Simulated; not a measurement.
# Charge states of H_i in Li₆MgBr₈

An H interstitial, placed behind a Br atom, on its antibonding side (H_i) in Li₆MgBr₈ (Fm3̄m), in a supercell of 60 atoms, by PBEsol. Formation energies are given with chemical potentials of the pure elements. The solid line is the lowest formation energy, dotted lines continue each charge state, and the slope is the charge.

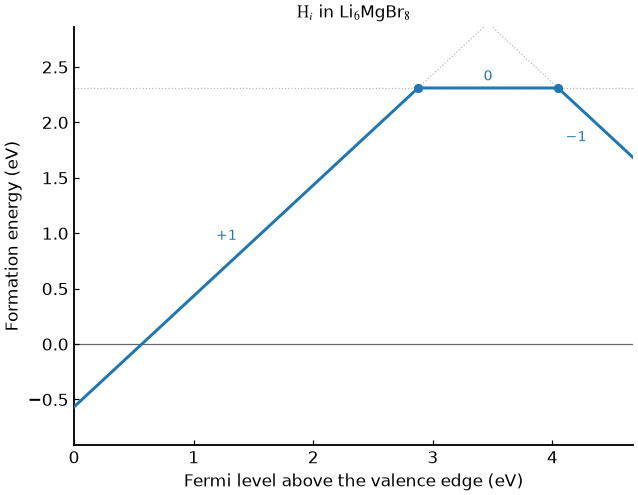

## Questions

1. Which charge state is the lowest with the Fermi level 2.8 eV above the valence edge, and what does the defect cost there?
2. Where is the level ε(0/−1)?

## Answers

1. +1, at 2.23 eV.
2. 4.05 eV above the valence edge, which is 0.63 eV below the conduction edge.

Where a line runs below zero the crystal would take up the defect until the Fermi level has moved. Charge states from +1 to −1 were run. Only this site was run; in some charge states another one may be lower. Charged states carry corrections for the periodic images and the potential's zero, of up to 0.20 eV. PBEsol gives a gap of 4.68 eV, probably less than the measured one, and it can misplace deep levels by an eV or more. The chemical potential of H is that of the pure element; where a compound with the host's elements holds it more firmly, the true limit is lower, which raises all these energies alike and leaves the levels alone. Whether Li₆MgBr₈ takes this structure at room conditions isn't tested here.

Values given without a source come from calculations.

Measured cost of this study's runs, whether or not they are used above, all on 4 threads of Arm Neoverse V1, shared host:

| run | level | formula | atoms | charge | k-mesh | cutoff | runs | wall time |
| --- | --- | --- | --- | --- | --- | --- | --- | --- |
| relaxation of atoms | PBEsol | Li24Mg4HBr32 | 61 | -1 | 1×1×1 | 420 eV | 1 | 86 s |
| relaxation of atoms | PBEsol, spin-polarised | Li24Mg4HBr32 | 61 | 0 | 1×1×1 | 420 eV | 1 | 3.5 min |
| relaxation of atoms | PBEsol | Li24Mg4HBr32 | 61 | +1 | 1×1×1 | 420 eV | 1 | 2.3 min |
| relaxation of atoms | PBEsol | Li6MgBr8 | 60 | 0 | 1×1×1 | 420 eV | 1 | 14 s |
| SCF and bands | PBEsol | Li6MgBr8 | 15 | 0 | 5×5×5 | 420 eV | 2 | 17 to 18 s each |
| SCF, from a saved state | PBEsol | Li24Mg4HBr32 | 61 | -1 | 2×2×2 | 420 eV | 1 | 1.8 min |
| SCF, from a saved state | PBEsol, spin-polarised | Li24Mg4HBr32 | 61 | 0 | 2×2×2 | 420 eV | 2 | 3.2 to 3.4 min each |
| SCF and fields at the nuclei, from a saved state | PBEsol, spin-polarised | Li24Mg4HBr32 | 61 | 0 | 2×2×2 | 420 eV | 1 | 3.5 min |
| SCF, from a saved state | PBEsol | Li24Mg4HBr32 | 61 | +1 | 2×2×2 | 420 eV | 1 | 99 s |
| SCF | PBEsol | Li6MgBr8 | 60 | 0 | 2×2×2 | 420 eV | 1 | 14 s |
| place-levels (post-processing) | PBEsol | Li24Mg4HBr32 | 61 | 0 | – | – | 1 | 0.39 s |

Each time is that of one step. Some steps read the files of earlier runs, which need not all be listed here.
